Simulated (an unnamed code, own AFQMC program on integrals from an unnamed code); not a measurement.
**CuNH₂ (triplet): quantum Monte Carlo beside coupled cluster, def2-TZVP**

Aim: compute CuNH₂ (triplet) with auxiliary-field quantum Monte Carlo on the same integrals as coupled cluster, and set the energies side by side.

The runs use the unnamed code, Gaussian basis, and an in-house AFQMC program on its integrals; all values are calculated; def2-TZVP, frozen cores.

The runs, in order: PBE (unrestricted); CCSD(T) on UHF; r2SCAN (unrestricted); PBE0 (unrestricted); B3LYP (unrestricted); CCSD(T) on UHF; wB97M-V (unrestricted); B2PLYP (unrestricted); CCSD(T) on UHF; Phaseless AFQMC, CISD trial on UHF.

2 further runs of the same task are left out: 2 that didn't finish.

**1. The system**

The geometry is a PBE0/def2-TZVP stationary point (not a proven minimum) of the parent state, kept for this charge and spin.

4 atoms, charge 0, spin multiplicity 3.

Atoms are counted from 1 here; the program's logs count them from 0.

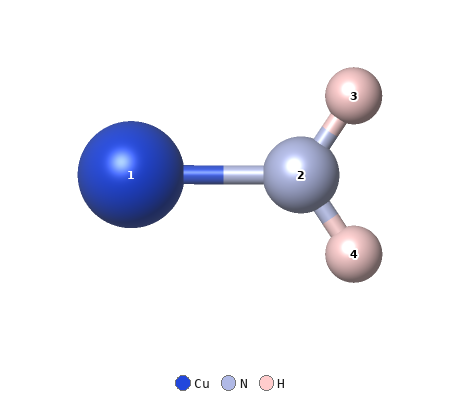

The geometry (copper blue, nitrogen light blue, hydrogen pink); atoms are numbered from 1 in the order of the file.

**2. PBE (unrestricted)**

File in.yaml:

```yaml
crystal:
  periodic: [false, false, false]
  atoms:
    - {symbol: Cu, position_ang: [0.000000, 0.000000, 0.374126]}
    - {symbol: N, position_ang: [0.000000, 0.000000, -1.413878]}
    - {symbol: H, position_ang: [0.000000, 0.836554, -1.969578]}
    - {symbol: H, position_ang: [0.000000, -0.836554, -1.969578]}
basis:
  gaussian: {orbitals: def2-TZVP}
magnetization: {spin_polarized: true, initial_magnetization: 2}
hamiltonian: {xc: {name: PBE}}
output: {orbitals: {seedname: orbitals}}
```

The run is started by

```
$ dft run in.yaml --threads 1 --pin off --events-out ev --progress --plain --max-ram 5120MiB --backend cpu
```

The log of the run:

```text
Functional definition: PBE
  name "PBE"
  cite "Perdew, Burke & Ernzerhof, Phys. Rev. Lett. 77, 3865 (1996) doi:10.1103/PhysRevLett.77.3865"
  parent pbe
  parameter kappa = 0.804
  parameter beta = 0.06672455060314922
  exchange = pbe_x(kappa = kappa, mu = beta*pi^2/3)
  correlation = pbe_c(beta = beta)
696 factors; their error is unknown
mean field evaluation 1: about -46140.5378 eV, gradient 5.6e1 eV
mean field evaluation 2: about -46049.9119 eV, gradient 1.4e2 eV
mean field evaluation 4: about -46150.7275 eV, gradient 4.2e1 eV
mean field evaluation 8: about -46153.8035 eV, gradient 3.2e-1 eV
mean field evaluation 16: about -46153.7703 eV, gradient 3.5e-4 eV
mean field evaluation 32: about -46148.7357 eV, gradient 3.3e1 eV
mean field evaluation 64: about -46152.6860 eV, gradient 5.7e-6 eV
mean field evaluation 96: about -46152.9081 eV, gradient 1.2e1 eV
mean field -46153.77031525 eV, -1696.1197749363 hartree, gradient 2.1e-6 eV, S^2 2.004200; 11 other end points of the search recorded, 0 dependent functions left out
reference -46153.77036238 eV, -1696.1197766683 hartree; 20, 18 occupied and 68, 70 virtual orbitals, 696 factors
Total energy: -46153.77036238 eV, -1696.1197766683 hartree
```

Wall time 11 s (1 thread of AMD EPYC 7R13 (Zen 3), shared host); peak memory 1.8 GiB.

From the report: ⟨S²⟩ of the determinant 2.004 (pure triplet: 2.00).

**3. CCSD(T) on UHF**

in.yaml: that of step 2 with these lines changed.

```diff
@@ -10,3 +10,2 @@
 magnetization: {spin_polarized: true, initial_magnetization: 2}
-hamiltonian: {xc: {name: PBE}}
-output: {orbitals: {seedname: orbitals}}
+correlation: {method: ccsd_t, electrons: outside_noble_gas, hamiltonian_folder: ham}
```

The run is started by

```
$ dft run in.yaml --threads 1 --pin off --events-out ev --progress --plain --max-ram 15360MiB --backend cuda --devices 0, --max-vram 18GiB
```

The log of the run, shortened:

```text
Functional definition: HF
  name "HF"
  cite "Fock, Z. Phys. 61, 126 (1930) doi:10.1007/BF01340294"
  parent pbe
[...]
770 factors; integrals over basis functions are off by at most 9.9e-4 eV
[...]
mean field -46110.71597573 eV, -1694.5375571422 hartree, gradient 2.1e-6 eV, S^2 2.003836; 25 other end points of the search recorded, 0 dependent functions left out
determinant -46110.71597573 eV, -1694.5375571422 hartree, with singles and doubles -46125.18941673 eV, -1695.0694462883 hartree
determinant -46110.53511405 eV, -1694.5309105982 hartree, with singles and doubles -46125.33076595 eV, -1695.0746407765 hartree
determinant -46110.18770317 eV, -1694.5181434836 hartree, with singles and doubles -46124.49954569 eV, -1695.0440939955 hartree
determinant -46109.96633241 eV, -1694.5100082583 hartree, with singles and doubles -46124.32274937 eV, -1695.0375968506 hartree
[...]
determinant -46103.73630504 eV, -1694.2810589752 hartree, with singles and doubles -46118.11713203 eV, -1694.8095446197 hartree
determinant -46110.71597573 eV, -1694.5375571422 hartree, with singles and doubles -46125.19075155 eV, -1695.0694953422 hartree
determinant -46110.53511405 eV, -1694.5309105982 hartree, with singles and doubles -46125.45280440 eV, -1695.0791256068 hartree
determinant -46109.44403303 eV, -1694.4908141101 hartree, with singles and doubles -46125.32112548 eV, -1695.0742864958 hartree
10 core orbitals not correlated: weight in the atoms' cores, before any rotation towards them, 1.000 or more for the frozen orbitals, at most 0.000 for the correlated occupied ones
reference -46109.44403303 eV, -1694.4908141101 hartree; 10, 8 occupied and 68, 70 virtual orbitals, 770 factors
second order -16.82548340 eV of doubles, -0.00000000 eV of singles
cycle   1  -15.87708258 eV  change    9.9e-6 eV  update   2.4e-6
perturbative correction -0.66459223 eV, -0.0244233140 hartree
Total energy: -46125.98570784 eV, -1695.0987094471 hartree
```

Wall time 33 s (1 × NVIDIA H100 80GB HBM3 with 1 thread of AMD EPYC 7R13 (Zen 3), shared host); peak host memory 1.8 GiB.

From the report: ⟨S²⟩ of the determinant 2.019 (pure triplet: 2.00); correlation -16.5417 eV; T1 0.079; largest double amplitude 0.06.

This run also writes the integrals to the folder ham.

**4. r2SCAN (unrestricted)**

in.yaml: that of step 3 with these lines changed.

```diff
@@ -10,2 +10,2 @@
 magnetization: {spin_polarized: true, initial_magnetization: 2}
-correlation: {method: ccsd_t, electrons: outside_noble_gas, hamiltonian_folder: ham}
+hamiltonian: {xc: {name: r2SCAN}}
```

The run is started by

```
$ dft run in.yaml --threads 1 --pin off --events-out ev --progress --plain --max-ram 5120MiB --backend cpu
```

The log of the run, shortened:

```text
Functional definition: r2SCAN
  name "r2SCAN"
  cite "Furness, Kaplan, Ning, Perdew & Sun, J. Phys. Chem. Lett. 11, 8208 (2020) doi:10.1021/acs.jpclett.0c02405"
  cite "Furness, Kaplan, Ning, Perdew & Sun, J. Phys. Chem. Lett. 11, 9248 (2020) doi:10.1021/acs.jpclett.0c03077"
  parent r2scan
[...]
696 factors; their error is unknown
[...]
mean field -46161.03209951 eV, -1696.3866405855 hartree, gradient 1.3e-5 eV, S^2 2.010524; 10 other end points of the search recorded, 0 dependent functions left out
reference -46161.03212080 eV, -1696.3866413681 hartree; 20, 18 occupied and 68, 70 virtual orbitals, 696 factors
Total energy: -46161.03212080 eV, -1696.3866413681 hartree
```

Wall time 28 s (1 thread of AMD EPYC 7R13 (Zen 3), shared host); peak memory 1.8 GiB.

From the report: ⟨S²⟩ of the determinant 2.011 (pure triplet: 2.00).

**5. PBE0 (unrestricted)**

in.yaml: that of step 4 with these lines changed.

```diff
@@ -10,2 +10,3 @@
 magnetization: {spin_polarized: true, initial_magnetization: 2}
-hamiltonian: {xc: {name: r2SCAN}}
+hamiltonian: {xc: {name: PBE0}}
+output: {orbitals: {seedname: orbitals}}
```

Same command.

The log of the run:

```text
Functional definition: PBE0
  name "PBE0"
  cite "Adamo & Barone, J. Chem. Phys. 110, 6158 (1999) doi:10.1063/1.478522"
  cite "Perdew, Burke & Ernzerhof, Phys. Rev. Lett. 77, 3865 (1996) doi:10.1103/PhysRevLett.77.3865"
  parent pbe
  parameter a = 0.25
  parameter kappa = 0.804
  parameter beta = 0.06672455060314922
  exchange = (1 - a)*pbe_x(kappa = kappa, mu = beta*pi^2/3) + a*exact_x
  correlation = pbe_c(beta = beta)
785 factors; their error is unknown
mean field evaluation 1: about -46145.1692 eV, gradient 4.5e1 eV
mean field evaluation 2: about -46108.2846 eV, gradient 9.5e1 eV
mean field evaluation 4: about -46152.3840 eV, gradient 9.7e0 eV
mean field evaluation 8: about -46152.8802 eV, gradient 1.4e-1 eV
mean field evaluation 16: about -46152.8803 eV, gradient 2.6e-3 eV
mean field evaluation 32: about -46145.1692 eV, gradient 4.5e1 eV
mean field -46153.52676313 eV, -1696.1108245610 hartree, gradient 1.1e-5 eV, S^2 2.010049; 5 other end points of the search recorded, 0 dependent functions left out
reference -46153.52679862 eV, -1696.1108258654 hartree; 20, 18 occupied and 68, 70 virtual orbitals, 785 factors
Total energy: -46153.52679862 eV, -1696.1108258654 hartree
```

Wall time 11 s (1 thread of AMD EPYC 7R13 (Zen 3), shared host); peak memory 1.8 GiB.

From the report: ⟨S²⟩ of the determinant 2.010 (pure triplet: 2.00).

**6. B3LYP (unrestricted)**

in.yaml: that of step 5 with these lines changed.

```diff
@@ -10,3 +10,2 @@
 magnetization: {spin_polarized: true, initial_magnetization: 2}
-hamiltonian: {xc: {name: PBE0}}
-output: {orbitals: {seedname: orbitals}}
+hamiltonian: {xc: {name: B3LYP}}
```

Same command.

The log of the run, shortened:

```text
Functional definition: B3LYP
  name "B3LYP"
  cite "Stephens, Devlin, Chabalowski & Frisch, J. Phys. Chem. 98, 11623 (1994) doi:10.1021/j100096a001"
  cite "Becke, Phys. Rev. A 38, 3098 (1988) doi:10.1103/PhysRevA.38.3098"
  cite "Lee, Yang & Parr, Phys. Rev. B 37, 785 (1988) doi:10.1103/PhysRevB.37.785"
  cite "Vosko, Wilk & Nusair, Can. J. Phys. 58, 1200 (1980) doi:10.1139/p80-159"
[...]
785 factors; their error is unknown
[...]
mean field -46163.46698653 eV, -1696.4761210333 hartree, gradient 1.9e-5 eV, S^2 2.008062; 5 other end points of the search recorded, 0 dependent functions left out
reference -46163.46719333 eV, -1696.4761286329 hartree; 20, 18 occupied and 68, 70 virtual orbitals, 785 factors
Total energy: -46163.46719333 eV, -1696.4761286329 hartree
```

Run time: 8 s. Hardware: 1 thread of AMD EPYC 7R13 (Zen 3), shared host; peak memory 1.8 GiB.

From the report: ⟨S²⟩ of the determinant 2.008 (pure triplet: 2.00).

**7. CCSD(T) on UHF**

in.yaml: that of step 6 with these lines changed.

```diff
@@ -8,4 +8,4 @@
 basis:
-  gaussian: {orbitals: def2-TZVP}
+  gaussian: {orbitals: def2-TZVPP}
 magnetization: {spin_polarized: true, initial_magnetization: 2}
-hamiltonian: {xc: {name: B3LYP}}
+correlation: {method: ccsd_t, electrons: outside_noble_gas}
```

The run is started by

```
$ dft run in.yaml --threads 1 --pin off --events-out ev --progress --plain --max-ram 15360MiB --backend cuda --devices 0, --max-vram 18GiB
```

The log of the run, shortened:

```text
Functional definition: HF
  name "HF"
  cite "Fock, Z. Phys. 61, 126 (1930) doi:10.1007/BF01340294"
  parent pbe
[...]
804 factors; integrals over basis functions are off by at most 1.4e-3 eV
[...]
mean field -46110.88769029 eV, -1694.5438675361 hartree, gradient 1.4e-6 eV, S^2 2.004599; 20 other end points of the search recorded, 0 dependent functions left out
determinant -46110.88769029 eV, -1694.5438675361 hartree, with singles and doubles -46127.36162800 eV, -1695.1492735803 hartree
determinant -46110.70741380 eV, -1694.5372424971 hartree, with singles and doubles -46127.46194315 eV, -1695.1529600940 hartree
determinant -46110.36734102 eV, -1694.5247450528 hartree, with singles and doubles -46126.66254859 eV, -1695.1235828860 hartree
determinant -46110.15195197 eV, -1694.5168296512 hartree, with singles and doubles -46126.49212162 eV, -1695.1173198103 hartree
[...]
determinant -46107.76477812 eV, -1694.4291026304 hartree, with singles and doubles -46123.76868972 eV, -1695.0172355338 hartree
determinant -46110.88769029 eV, -1694.5438675361 hartree, with singles and doubles -46127.23682898 eV, -1695.1446873009 hartree
determinant -46110.70741380 eV, -1694.5372424971 hartree, with singles and doubles -46127.48368189 eV, -1695.1537589781 hartree
determinant -46109.51896649 eV, -1694.4935678638 hartree, with singles and doubles -46127.36426226 eV, -1695.1493703877 hartree
10 core orbitals not correlated: weight in the atoms' cores, before any rotation towards them, 1.000 or more for the frozen orbitals, at most 0.000 for the correlated occupied ones
reference -46109.51896649 eV, -1694.4935678638 hartree; 10, 8 occupied and 103, 105 virtual orbitals, 804 factors
second order -19.13203755 eV of doubles, -0.00000000 eV of singles
cycle   1  -17.84529497 eV  change    8.0e-7 eV  update   5.9e-6
perturbative correction -0.84188169 eV, -0.0309385814 hartree
Total energy: -46128.20614315 eV, -1695.1803089396 hartree
```

It took 26 s on 1 × NVIDIA H100 80GB HBM3 with 1 thread of AMD EPYC 7R13 (Zen 3), shared host; peak host memory 1.8 GiB.

From the report: ⟨S²⟩ of the determinant 2.020 (pure triplet: 2.00); correlation -18.6872 eV; T1 0.073; largest double amplitude 0.05.

(Continued in part 2 of 2.)
